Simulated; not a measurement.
**Geometry relaxation, with input and output: TiRhH (part 1 of 2)**

TiRhH (P2/m, 3 atoms in the cell), computed with DFT r2SCAN, scalar-relativistic, plane waves, PAW, no spin polarisation.

The structure derives from an entry of the Crystallography Open Database. It belongs to a series of runs on one base structure; here: 1 H put on empty site 1 of 1 host cells, relaxed.

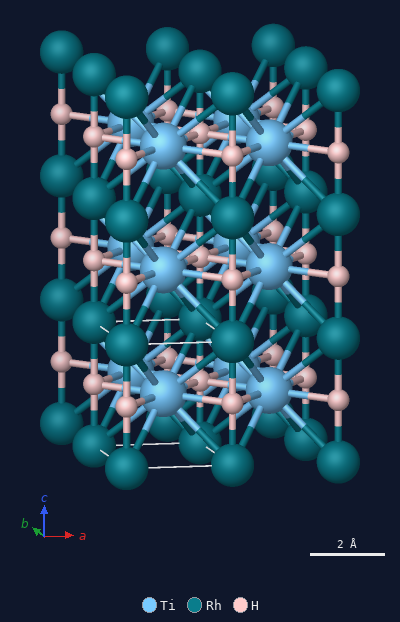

Fig. 1: The structure as given in the input (ball-and-stick view of the cell of the calculation, set on other vectors, repeated 2 × 2 × 3, seen slightly off an axis).

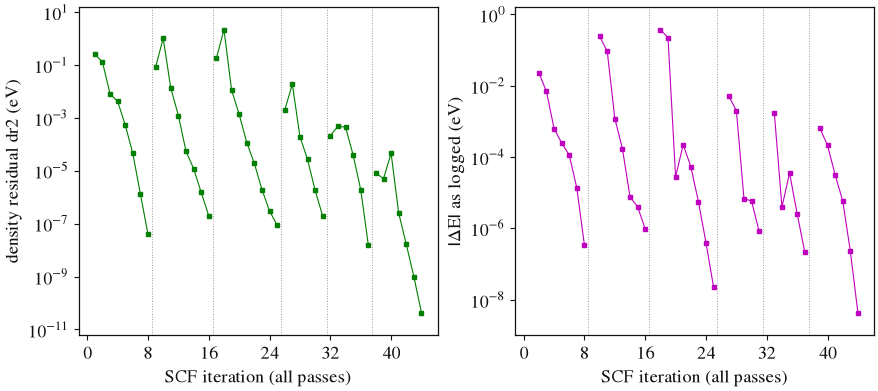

Fig. 2: Convergence of the self-consistent field: density residual dr2 and size of the energy change against the SCF iteration. The dotted lines part the SCF passes of the relaxation: geometry steps, rejected trials and re-solves on a re-selected basis. The 6 passes take 6 to 9 iterations each, 44 in all.

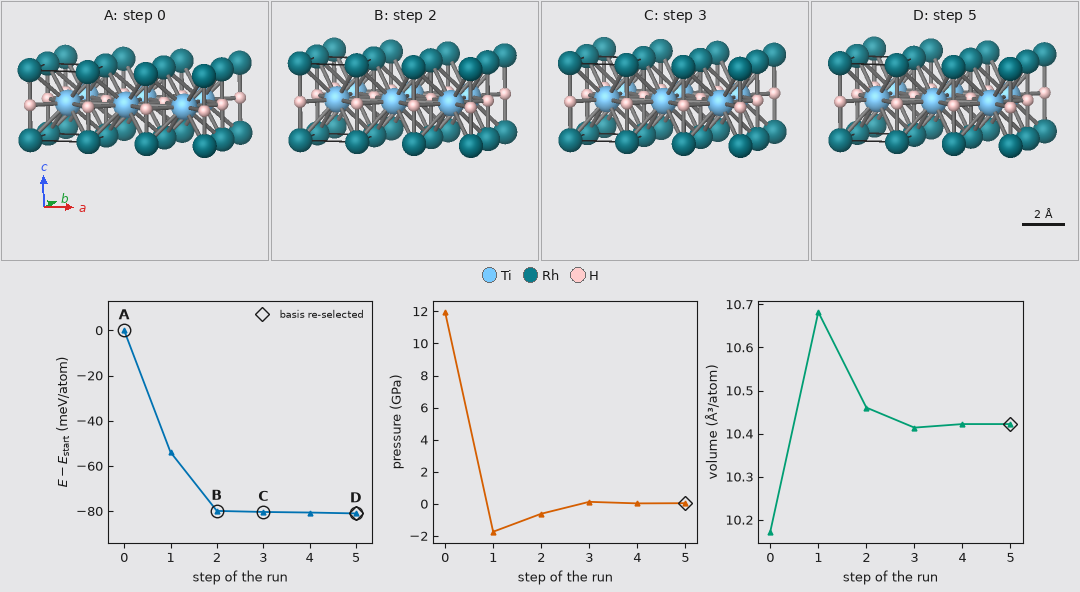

Fig. 3: Frames of the relaxation (ball-and-stick view of the cell of the calculation, repeated 3 × 2 × 1, seen slightly off an axis) above the curves, on which the letters mark them (the first geometry is step 0 here and step 1 in the log).

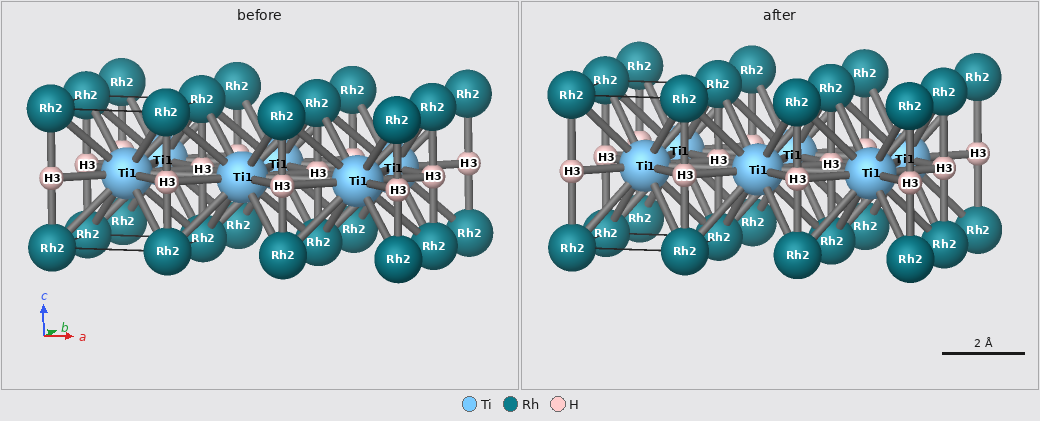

Fig. 4: Before (left) and after (right) the relaxation, at one scale (ball-and-stick view of the cell of the calculation, repeated 3 × 2 × 1, seen slightly off an axis). No atom moves by more than 0.005 Å relative to the cell. The volume changes by +2.5 %, with a 2.948 → 2.880 Å (−2.3 %), b 3.011 → 2.880 Å (−4.3 %), c 3.440 → 3.769 Å (+9.6 %), α 92.1° → 90.0°. Among the contacts that change: Rh2–H3 1.720 → 1.885 Å, Ti1–Ti1 3.011 → 2.880 Å, Ti1–Rh2 2.685 → 2.774 Å, Ti1–H3 2.107 → 2.037 Å. The space group (tolerance 0.01 Å) goes from P2/m (No. 10) to P4/mmm (No. 123). The energy falls by 80.6 meV per atom in 4 geometry steps. All forces vanish by symmetry, so only the cell relaxes. Pressure: 11.95 GPa at the start and 0.04 GPa at the end. A last SCF at the same geometry on a re-selected plane-wave basis shifts the energy by −0.4 meV per atom. (Atoms are counted from 1 in the order of the input.)

The input that produced these results follows, with the program's output.

### The input
```yaml
crystal:
  lattice:
    - [2.9483916092, 0.0, 0.0]
    - [0.0, 3.0103326298, -0.0539437194]
    - [0.0, -0.0619410206, 3.4394422964]
  atoms:
    - { symbol: Ti, position: [0.5, 0.5, 0.5] }
    - { symbol: Rh, position: [0.0, 0.0, 0.0] }
    - { symbol: H, position: [0.0, 0.0, 0.5] }
basis:
  ecutwfc: 500
kpoints:
  mp_grid: { grid: [6, 6, 6] }
hamiltonian:
  xc: r2scan
scf:
  occupations: { method: gaussian, width: 0.1 }
output:
  forces: true
  stress: true
  eigenvalues: true
relax:
  adjacent_minimum: "off"
  f_tol: 0.0325
  max_steps: 70
  cell: { stress_tol: 0.24 }
```

Run as:
```bash
dft run input.yaml --threads 2 --pin off --max-ram 5120MiB --backend cpu --events-out ev --progress --plain --runs-dir out
```

### What the program printed
```
Engine: dft, aarch64-unknown-linux-gnu
Pseudopotentials: kind: paw
Pseudopotential: Ti, paw, valence charge 12, recommended cutoff 500 eV (meta_gga), Ti.paw
Pseudopotential: Rh, paw, valence charge 17, recommended cutoff 500 eV (meta_gga), Rh.paw
Pseudopotential: H, paw, valence charge 1, recommended cutoff 500 eV (meta_gga), H.paw
Functional definition: r2SCAN
  parameter k0 = 0.174
  parameter k1 = 0.065
  parameter a1 = 4.9479
  exchange = r2scan_x(k0 = k0, k1 = k1, a1 = a1)
  correlation = r2scan_c
Crystal: 3 atoms, lattice volume = 30.517 Å³
Basis set: ecut = 500 eV, 789 PW (Γ), exchange–correlation on 96×96×108 points (64 copies of the dense FFT grid, shifted against one another)
Bands: 19, of which v1, the nominal top of the filled ones, is band 15 counted from 1 (14 counted from 0)
Symmetry: 4 space group operations
Space group: P2/m (ITA 10), of the structure as read, at distance tolerance 3.1e-5 Å
k-points: 80 of 216
Non-local potential: Ti, projectors of the file, l = 0: 3, l = 1: 2, l = 2: 3, l = 3: 1
Non-local potential: Rh, projectors of the file, l = 0: 3, l = 1: 2, l = 2: 2, l = 3: 1
Non-local potential: H, projectors of the file, l = 0: 2, l = 1: 1
PAW form: soft (Blöchl's): semilocal exchange-correlation on the pseudo side does not see the compensation charge
PAW frozen core: Ti, regenerated for the run's functional (the file was generated under x = pbe(κ = 0.804, μ = 0.2195149727645171), c = pbe(β = 0.06672455060314922))
PAW frozen core: Rh, regenerated for the run's functional (the file was generated under x = pbe(κ = 0.804, μ = 0.2195149727645171), c = pbe(β = 0.06672455060314922))
PAW one-centre angular grid: Ti, 590 points (default); XC on 160 Gauss nodes
PAW one-centre angular grid: Rh, 590 points (default); XC on 160 Gauss nodes
PAW one-centre angular grid: H, 302 points (default); XC on 160 Gauss nodes
Initial density: superposition of atomic densities (neutral atoms: chi_scale 0, normalization atom), corrected by the library's trained network
Initial wavefunctions: pseudopotential atomic-orbital guess
Functional: x = r2scan, c = r2scan; τ floored in thin density (d = 2e-4 eV/Å³)
SCF iter   1: F=—  HF=-8937.049825 eV  |F-HF|=—  |Δ(HF+E_count)|=         —  Δρ=2.35e-2  dr2=2.53e-1  dr2_τ=4.16e-2  ethr=1.77e-3  ⟨swp⟩=4.4  Hψ=5987  notcnv=0
preconditioner: auto → none  [metal: Δε(μ)=0.008 eV  Ē_g=5.742 eV  σ=0.100 eV  W_gap=0.04  n_scr=6 (ndim 8)  ℏωp=25.2 eV  f_vac=0.000  D(μ)=3.11/eV (n_scr^D=40)  sad-step TF]
SCF iter   2: F=—  HF=-8937.073010 eV  |F-HF|=—  |Δ(HF+E_count)|=   2.32e-2  Δρ=1.94e-2  dr2=1.30e-1  dr2_τ=2.14e-2  ethr=8.45e-4  ⟨swp⟩=2.0  Hψ=2436  notcnv=0  defer=1
SCF iter   3: F=—  HF=-8937.066139 eV  |F-HF|=—  |Δ(HF+E_count)|=   6.87e-3  Δρ=5.11e-3  dr2=8.12e-3  dr2_τ=3.90e-4  ethr=4.33e-4  ⟨swp⟩=2.3  Hψ=2129  notcnv=0  defer=1
SCF iter   4: F=—  HF=-8937.066767 eV  |F-HF|=—  |Δ(HF+E_count)|=   6.28e-4  Δρ=4.10e-3  dr2=4.19e-3  dr2_τ=4.49e-4  ethr=2.71e-5  ⟨swp⟩=2.0  Hψ=1872  notcnv=0  defer=1
SCF iter   5: F=—  HF=-8937.067015 eV  |F-HF|=—  |Δ(HF+E_count)|=   2.48e-4  Δρ=1.77e-3  dr2=5.42e-4  dr2_τ=1.86e-5  ethr=1.40e-5  ⟨swp⟩=1.0  Hψ=1543  notcnv=0  defer=1
SCF iter   6: F=—  HF=-8937.067128 eV  |F-HF|=—  |Δ(HF+E_count)|=   1.13e-4  Δρ=5.24e-4  dr2=4.49e-5  dr2_τ=2.12e-6  ethr=1.81e-6  ⟨swp⟩=1.5  Hψ=1736  notcnv=0  defer=1
SCF iter   7: F=—  HF=-8937.067142 eV  |F-HF|=—  |Δ(HF+E_count)|=   1.34e-5  Δρ=8.73e-5  dr2=1.32e-6  dr2_τ=5.21e-8  ethr=1.50e-7  ⟨swp⟩=2.6  Hψ=2330  notcnv=0  defer=1
SCF iter   8: F=-8937.067142 eV  HF=-8937.067142 eV  |F-HF|=2.05e-8  |Δ(HF+E_count)|=   3.37e-7  Δρ=1.24e-5  dr2=3.90e-8  dr2_τ=2.38e-9  ethr=3.33e-10  ⟨swp⟩=3.2  Hψ=6249  notcnv=0
SCF 1 converged in 8 iterations: F = -8937.067142 eV  dr2 = 3.90e-8
  greatest PAW one-centre occupation: 1.001 electrons in one spin orbital (limit 2), on the Ti atom at site 0 (counted from 0), in its partial waves of l = 1
relax step   1: F+E_penalty+E_count = -8937.06714203 eV  Δ(F+E_penalty+E_count) = +0.000e0 eV  max|allowed force component| = 1.020e-28 eV/Å  Δτ_max = 0.0000 Å  P = +11.954 GPa  Ω = 30.517 Å³  (8 SCF iters, dr2 threshold 1.00e-7 eV, accepted)
Crystal: 3 atoms, lattice volume = 32.047 Å³
Basis set: ecut = 500 eV, 829 PW (Γ), exchange–correlation on 96×96×108 points (64 copies of the dense FFT grid, shifted against one another)
Initial density: handed on by an earlier stage of this run
Initial wavefunctions: those handed on with the density
iter 1 solved again at ethr=2.73e-4 eV; its pass at ethr=3.10e-3 eV (dr2=8.18e-2 eV) is discarded
SCF iter   1: F=—  HF=-8937.081624 eV  |F-HF|=—  |Δ(HF+E_count)|=         —  Δρ=1.43e-2  dr2=8.27e-2  dr2_τ=1.63e-1  ethr=2.73e-4  ⟨swp⟩=1.0  Hψ=8381  notcnv=0
preconditioner: auto → none  [metal: Δε(μ)=0.002 eV  Ē_g=5.249 eV  σ=0.100 eV  W_gap=0.01  n_scr=8 (ndim 8)  ℏωp=24.5 eV  f_vac=0.000  D(μ)=3.35/eV (n_scr^D=40)]
SCF iter   2: F=—  HF=-8937.321776 eV  |F-HF|=—  |Δ(HF+E_count)|=   2.40e-1  Δρ=4.45e-2  dr2=1.02e0  dr2_τ=5.37e-2  ethr=2.73e-4  ⟨swp⟩=2.0  Hψ=3043  notcnv=0  recentre
SCF iter   3: F=—  HF=-8937.229835 eV  |F-HF|=—  |Δ(HF+E_count)|=   9.19e-2  Δρ=6.63e-3  dr2=1.32e-2  dr2_τ=3.77e-4  ethr=2.73e-4  ⟨swp⟩=2.0  Hψ=2929  notcnv=0  defer=4
SCF iter   4: F=—  HF=-8937.228633 eV  |F-HF|=—  |Δ(HF+E_count)|=   1.20e-3  Δρ=3.32e-3  dr2=1.22e-3  dr2_τ=1.93e-4  ethr=4.40e-5  ⟨swp⟩=1.2  Hψ=1533  notcnv=0  defer=4
SCF iter   5: F=—  HF=-8937.228804 eV  |F-HF|=—  |Δ(HF+E_count)|=   1.71e-4  Δρ=6.87e-4  dr2=5.49e-5  dr2_τ=9.64e-6  ethr=4.06e-6  ⟨swp⟩=2.6  Hψ=2549  notcnv=0  defer=4
SCF iter   6: F=—  HF=-8937.228811 eV  |F-HF|=—  |Δ(HF+E_count)|=   7.57e-6  Δρ=2.80e-4  dr2=1.21e-5  dr2_τ=1.13e-6  ethr=1.83e-7  ⟨swp⟩=2.6  Hψ=2504  notcnv=0  defer=4
SCF iter   7: F=—  HF=-8937.228815 eV  |F-HF|=—  |Δ(HF+E_count)|=   4.03e-6  Δρ=1.19e-4  dr2=1.52e-6  dr2_τ=9.18e-8  ethr=4.04e-8  ⟨swp⟩=2.2  Hψ=1912  notcnv=0  defer=4
SCF iter   8: F=-8937.228816 eV  HF=-8937.228816 eV  |F-HF|=6.35e-8  |Δ(HF+E_count)|=   9.59e-7  Δρ=3.17e-5  dr2=1.96e-7  dr2_τ=1.34e-8  ethr=1.00e-9  ⟨swp⟩=5.5  Hψ=6465  notcnv=0
SCF 2 converged in 8 iterations: F = -8937.228816 eV  dr2 = 1.96e-7
relax step   2: F+E_penalty+E_count = -8937.22881601 eV  Δ(F+E_penalty+E_count) = -1.617e-1 eV  max|allowed force component| = 0.000e0 eV/Å  Δτ_max = 0.0000 Å  P = -1.736 GPa  Ω = 32.047 Å³  energy of the carried Pulay correction = -8.691e-4 eV  (8 SCF iters, dr2 threshold 3.00e-7 eV, accepted)
Crystal: 3 atoms, lattice volume = 31.382 Å³
Basis set: ecut = 500 eV, 813 PW (Γ), exchange–correlation on 96×96×108 points (64 copies of the dense FFT grid, shifted against one another)
iter 1 solved again at ethr=6.08e-4 eV; its pass at ethr=3.10e-3 eV (dr2=1.82e-1 eV) is discarded
SCF iter   1: F=—  HF=-8937.156481 eV  |F-HF|=—  |Δ(HF+E_count)|=         —  Δρ=1.88e-2  dr2=1.79e-1  dr2_τ=1.91e-1  ethr=6.08e-4  ⟨swp⟩=1.0  Hψ=9144  notcnv=0
preconditioner: auto → none  [metal: Δε(μ)=0.010 eV  Ē_g=5.270 eV  σ=0.100 eV  W_gap=0.06  n_scr=6 (ndim 8)  ℏωp=24.8 eV  f_vac=0.000  D(μ)=2.83/eV (n_scr^D=36)]
SCF iter   2: F=—  HF=-8937.528352 eV  |F-HF|=—  |Δ(HF+E_count)|=   3.72e-1  Δρ=6.30e-2  dr2=2.16e0  dr2_τ=1.08e-1  ethr=5.97e-4  ⟨swp⟩=2.7  Hψ=2858  notcnv=0  recentre
SCF iter   3: F=—  HF=-8937.306550 eV  |F-HF|=—  |Δ(HF+E_count)|=   2.22e-1  Δρ=7.05e-3  dr2=1.13e-2  dr2_τ=3.18e-4  ethr=5.97e-4  ⟨swp⟩=2.2  Hψ=2915  notcnv=0  defer=3
SCF iter   4: F=—  HF=-8937.306523 eV  |F-HF|=—  |Δ(HF+E_count)|=   2.77e-5  Δρ=3.00e-3  dr2=1.35e-3  dr2_τ=2.68e-4  ethr=3.75e-5  ⟨swp⟩=2.4  Hψ=1982  notcnv=0  defer=3
SCF iter   5: F=—  HF=-8937.306746 eV  |F-HF|=—  |Δ(HF+E_count)|=   2.23e-4  Δρ=1.13e-3  dr2=1.16e-4  dr2_τ=2.22e-5  ethr=4.49e-6  ⟨swp⟩=1.8  Hψ=1637  notcnv=0  defer=3
SCF iter   6: F=—  HF=-8937.306800 eV  |F-HF|=—  |Δ(HF+E_count)|=   5.39e-5  Δρ=3.77e-4  dr2=1.89e-5  dr2_τ=1.41e-6  ethr=3.85e-7  ⟨swp⟩=2.4  Hψ=1843  notcnv=0  defer=3
SCF iter   7: F=—  HF=-8937.306806 eV  |F-HF|=—  |Δ(HF+E_count)|=   5.63e-6  Δρ=1.02e-4  dr2=1.93e-6  dr2_τ=7.76e-8  ethr=6.29e-8  ⟨swp⟩=2.1  Hψ=2090  notcnv=0  defer=3
SCF iter   8: F=—  HF=-8937.306806 eV  |F-HF|=—  |Δ(HF+E_count)|=   3.99e-7  Δρ=3.70e-5  dr2=3.02e-7  dr2_τ=1.15e-8  ethr=1.00e-9  ⟨swp⟩=5.2  Hψ=6564  notcnv=0
SCF iter   9: F=-8937.306806 eV  HF=-8937.306806 eV  |F-HF|=2.10e-8  |Δ(HF+E_count)|=   2.22e-8  Δρ=1.86e-5  dr2=8.65e-8  dr2_τ=3.43e-9  ethr=1.00e-9  ⟨swp⟩=3.6  Hψ=4368  notcnv=0
SCF 3 converged in 9 iterations: F = -8937.306806 eV  dr2 = 8.65e-8
relax step   3: F+E_penalty+E_count = -8937.30680609 eV  Δ(F+E_penalty+E_count) = -7.799e-2 eV  max|allowed force component| = 0.000e0 eV/Å  Δτ_max = 0.0000 Å  P = -0.616 GPa  Ω = 31.382 Å³  energy of the carried Pulay correction = -5.685e-4 eV  (9 SCF iters, dr2 threshold 3.00e-7 eV, accepted)
Crystal: 3 atoms, lattice volume = 31.242 Å³
iter 1 solved again at ethr=7.31e-6 eV; its pass at ethr=3.10e-3 eV (dr2=2.19e-3 eV) is discarded
```

The r2SCAN cell relaxation behind this (3 atoms in its input) took 19 s of wall time on 2 threads of Arm Neoverse V2, with a peak memory of 0.45 GiB. The machine was shared, and the program was a development build.
